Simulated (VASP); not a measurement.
# Density of states of TiSe₂

TiSe₂ (space group P3̄m1, No. 164); a = 3.552 Å and c = 6.265 Å. Computed with r²SCAN in VASP (13 × 13 × 7 k-points). The cell was relaxed with r²SCAN. Zero is the Fermi level.

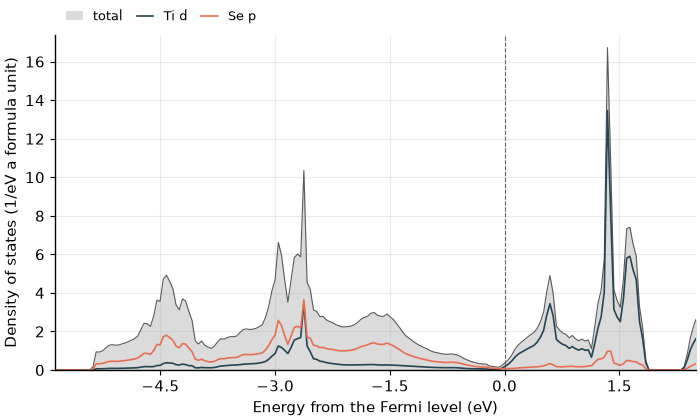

At the Fermi level there are 0.35 states per eV and formula unit; within 0.3 eV of it the states are mostly Ti d (about 55 %), then Se p (15 %). The Fermi level lies in a dip, since the 2 eV below it average 1.4. The filled states reach without a break from zero down to about −5.4 eV and hold 12 electrons a formula unit; taken together they are mainly Se p (about 40 %). The run's other 12 electrons a formula unit lie deeper. The curves by orbital and the shares of the total count only what lies inside spheres round the atoms; the rest lies between them. The run leaves out spin–orbit coupling, which splits some of these states by up to a few tenths of an eV.

Measured cost: 3.7 min on 2 MPI ranks of AMD EPYC 9R14 (Zen 4), shared host (VASP, SCF and DOS, r2SCAN, TiSe2, 3 atoms, k-mesh 13×13×7, cutoff 400 eV).
